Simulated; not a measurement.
# CrAgSe₂: spin-wave dispersion

CrAgSe₂, trigonal, space group R3m (No. 160); a = 3.682 Å and c = 21.230 Å. Magnons computed with PBEsol with a Hubbard term (U − J = 3.5 eV on Cr, a chosen value on which the result depends), from exchange couplings between the atomic moments.

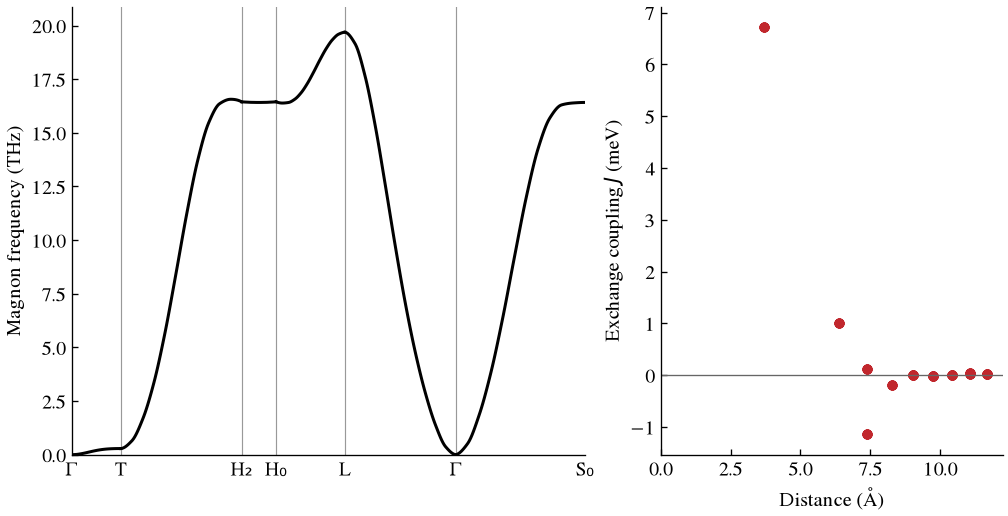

The order computed is ferromagnetic, with moments of 3.10 μB on Cr. It is the lowest of the few orders that were tried for this material, which needn't be the order found in nature. The one branch reaches up to 19.69 THz, at L. From Γ towards T the energy starts as the square of the wavevector, as it should in a ferromagnet. The right-hand panel shows the strongest couplings. The largest, 6.7 meV between Cr atoms 3.68 Å apart, favours parallel moments. Energies are minus the sum of J e·e′ over all pairs, each counted twice, with unit vectors e. Spin–orbit coupling, which would open a small gap at Γ, and the damping by electron–hole excitations are left out. In a metal that damping can wash out the upper part of the spectrum.

Run time: 36 min on 4 threads of Arm Neoverse V1, shared host (SCF, exchange couplings and bands, from a saved state, PBEsol+U, spin-polarised, CrAgSe2, 4 atoms, k-mesh 10×10×10, cutoff 420 eV). The earlier runs whose files it reads are not counted.
